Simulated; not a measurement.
**Single-point calculation of CsAu**

CsAu (2 atoms in the cell), computed with DFT, PBEsol, plane waves, PAW, Ueff = 1 eV on Au d, no spin polarisation.

The structure derives from an entry of the Crystallography Open Database. Figures and captions count atoms from 1; the log counts them from 0 in places.

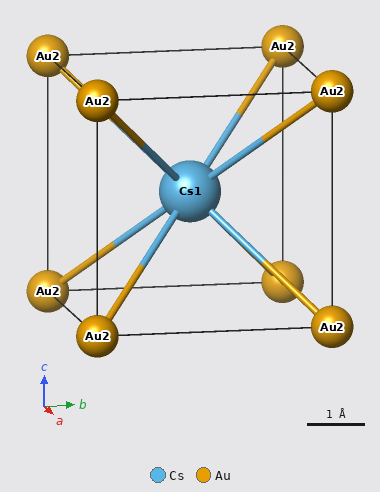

Figure 1. The input geometry (ball-and-stick view of the cell of the calculation, seen slightly off an axis; atoms are numbered from 1 in the order of the input). An atom can appear more than once, as a periodic image.

Summary:

| quantity | value |
| --- | --- |
| outcome | converged |
| space group (tolerance 0.01 Å) | Pm-3m (221) |
| electrons treated | 28 |
| free energy | −18593.1907 eV |
| Fermi energy | 7.409 eV |
| pressure | −0.79 GPa |
| largest force (length of the vector) | under 0.001 eV/Å |
| hardware | 4 threads of Arm Neoverse V1, 24 GiB of memory available, shared host |
| wall time | 2.4 s (CPU time 6.8 s) |
| peak memory | 0.41 GiB |

Notes:

Settings chosen away from the usual ones: scf.mixing.preconditioner = "resta", hamiltonian.hubbard = {"sites": [{"species": "Au", "l": "d", "u_eff": 1.0}], "double_counting": "fll"}. Spin–orbit coupling is left out, which matters for Au.

Input:
```yaml
crystal:
  lattice:
    - [4.2579992368, 0.0, 0.0]
    - [0.0, 4.2579992368, 0.0]
    - [0.0, 0.0, 4.2579992368]
  atoms:
    - { symbol: Cs, position: [0.5, 0.5, 0.5] }
    - { symbol: Au, position: [0.0, 0.0, 0.0] }
basis:
  ecutwfc: 420
  ecutrho_ratio: 4
kpoints:
  mp_grid: { grid: [8, 8, 8] }
hamiltonian:
  xc: pbesol
  hubbard: { sites: [{ species: Au, l: d, u_eff: 1.0 }], double_counting: fll }
scf:
  occupations: { method: gaussian, width: 0.05 }
  mixing: { preconditioner: resta }
output:
  forces: true
  stress: true
```

Command:
```bash
dft run input.yaml --threads 4 --pin off --max-ram 9216MiB --backend cpu --events-out ev --progress --plain --runs-dir out
```

What the program printed:
```
Cs: projections on atomic orbitals take those of the free atom [Kr 4d10] 5s2 5p6 6s1, of charge +0.00 (hamiltonian.pseudopotentials.projection_atoms); the dataset's partial waves leave at most 8.5e-6 of an orbital's norm unspanned inside its sphere
Au: projections on atomic orbitals take those of the free atom [Kr 4d10 4f14] 5s2 5p6 5d10 6s1, of charge +0.00 (hamiltonian.pseudopotentials.projection_atoms); the dataset's partial waves leave at most 9.9e-5 of an orbital's norm unspanned inside its sphere
Engine: dft, aarch64-unknown-linux-gnu
Pseudopotentials: kind: paw
Pseudopotential: Cs, paw, valence charge 9, recommended cutoff 420 eV (normal), Cs.paw
Pseudopotential: Au, paw, valence charge 19, recommended cutoff 420 eV (normal), Au.paw
Functional definition: PBEsol
  exchange = pbesol_x
  correlation = pbesol_c
Crystal: 2 atoms, lattice volume = 77.200 Å³
Basis set: ecut = 420 eV, 1503 PW (Γ), exchange–correlation on 60×60×60 points (8 copies of the dense FFT grid, shifted against one another)
Bands: 18, of which v1, the nominal top of the filled ones, is band 14 counted from 1 (13 counted from 0)
Symmetry: 48 space group operations
Space group: Pm-3m (ITA 221), of the structure as read, at distance tolerance 4.3e-5 Å
k-points: 35 of 512
Non-local potential: Cs, projectors of the file, l = 0: 3, l = 1: 2, l = 2: 2, l = 3: 2
Non-local potential: Au, projectors of the file, l = 0: 3, l = 1: 2, l = 2: 2, l = 3: 1
PAW form: soft (Blöchl's): semilocal exchange-correlation on the pseudo side does not see the compensation charge
PAW frozen core: Cs, regenerated for the run's functional, and the local potential with it (the file was generated under x = pbe(κ = 0.804, μ = 0.2195149727645171), c = pbe(β = 0.06672455060314922))
PAW frozen core: Au, regenerated for the run's functional, and the local potential with it (the file was generated under x = pbe(κ = 0.804, μ = 0.2195149727645171), c = pbe(β = 0.06672455060314922))
PAW one-centre angular grid: Cs, 194 points (default); XC on 64 Gauss nodes
PAW one-centre angular grid: Au, 590 points (default); XC on 64 Gauss nodes
Initial density: superposition of atomic densities (chi_scale 0.1, normalization cell, long waves kept (reshape's long-wave potential 0.00 eV rms))
Initial wavefunctions: pseudopotential atomic-orbital guess
Functional: x = pbesol(κ = 0.804, μ = 0.12345679012345678), c = pbesol(β = 0.046)
SCF iter   1: F=—  HF=-18596.953731 eV  |F-HF|=—  |Δ(HF+E_count)|=         —  Δρ=1.18e-1  dr2=1.99e1  ethr=3.10e-3  ⟨swp⟩=6.4  Hψ=3476  notcnv=0
preconditioner: resta → Resta (q_TF=auto, 2.304 Å⁻¹)  ε∞=7.5, the Penn estimate 7.481307529141074  [insulator: Δε(μ)=0.082 eV  Ē_g=7.043 eV  σ=0.050 eV  W_gap=0.74  ℏωp=17.9 eV]
SCF iter   2: F=—  HF=-18593.336934 eV  |F-HF|=—  |Δ(HF+E_count)|=    3.62e0  Δρ=3.06e-2  dr2=5.77e-1  ethr=3.10e-3  ⟨swp⟩=3.2  Hψ=1886  notcnv=0
SCF iter   3: F=—  HF=-18593.228343 eV  |F-HF|=—  |Δ(HF+E_count)|=   1.09e-1  Δρ=1.23e-2  dr2=1.39e-1  ethr=2.06e-3  ⟨swp⟩=2.9  Hψ=1486  notcnv=0
SCF iter   4: F=—  HF=-18593.194302 eV  |F-HF|=—  |Δ(HF+E_count)|=   3.40e-2  Δρ=2.48e-3  dr2=1.34e-2  ethr=4.95e-4  ⟨swp⟩=3.0  Hψ=1352  notcnv=0
SCF iter   5: F=—  HF=-18593.190530 eV  |F-HF|=—  |Δ(HF+E_count)|=   3.77e-3  Δρ=6.36e-4  dr2=3.30e-4  ethr=4.80e-5  ⟨swp⟩=2.1  Hψ=1274  notcnv=0
SCF iter   6: F=—  HF=-18593.190669 eV  |F-HF|=—  |Δ(HF+E_count)|=   1.39e-4  Δρ=1.30e-4  dr2=1.70e-5  ethr=1.18e-6  ⟨swp⟩=2.0  Hψ=1157  notcnv=0
SCF iter   7: F=—  HF=-18593.190679 eV  |F-HF|=—  |Δ(HF+E_count)|=   9.39e-6  Δρ=4.04e-5  dr2=1.91e-6  ethr=6.07e-8  ⟨swp⟩=2.1  Hψ=933  notcnv=0
SCF iter   8: F=-18593.190679 eV  HF=-18593.190679 eV  |F-HF|=8.28e-9  |Δ(HF+E_count)|=   5.18e-7  Δρ=4.57e-6  dr2=1.17e-8  ethr=3.57e-10  ⟨swp⟩=3.5  Hψ=2683  notcnv=0
SCF 1 converged in 8 iterations: F = -18593.190679 eV  dr2 = 1.17e-8
  greatest PAW one-centre occupation: 1.001 electrons in one spin orbital (limit 2), on the Au atom at site 1 (counted from 0), in its partial waves of l = 0
SCF converged after 8 iterations
Free energy (F): -18593.190679 eV
Harris-Foulkes:  -18593.190679 eV  (|F-HF|=8.28e-9)
Internal energy: -18593.190679 eV  (E = F + TS)
E sigma→0 (E₀):  -18593.190679 eV
Fermi energy:    7.408939 eV
--- Per-component energies (eV) ---
  E_band       = -463.140383
  E_kinetic    = 750.979089
  E_local      = -3309.489798  (includes V_loc(G=0)·N_el)
  E_nonlocal   = 108.167880
  E_hartree    = 1390.471782
  E_xc         = -399.164790
  E_vxc        = -400.474624  (∫ρ·V_xc dr)
  E_hubbard    = 0.028575  (on-site DFT+U / exact-exchange correction)
  E_vhub       = -4.914081  (the Hubbard potential's part of the band-sum identity)
  E_paw        = -14550.365611  (= ΣΔE_a)
  E_vpaw       = -388.358459  (= ΣTr[D̂ρ^β])
  E_aug_tail   = 0.001378  (compensation charges beyond the density's cutoff)
  E_ewald      = -2584.272825
  E_core_change = 0.453639  (= ΣΔE_core)
  E_smearing   = -0.000000  (= −TS)
  E_closure    = -0.000000  (closes the sum)
  Σ components = -18593.190679   (vs F -18593.190679, Δ=0.00e0)
--- Forces (eV/Å), atoms counted from 1 ---
  atom   1  Cs     0.00000000    -0.00000000    -0.00000000
  atom   2  Au    -0.00000000     0.00000000    -0.00000000
  max |Σ_I F_I| component: 1.05e-30 eV/Å
--- Stress (GPa, compression-positive) ---
       -0.788069       0.000000       0.000000
        0.000000      -0.788069       0.000000
        0.000000      -0.000000      -0.788069
  P = ⅓ Tr σ = -0.7881 GPa (-7.881 kbar)
Occupation matrices written to [file]
```
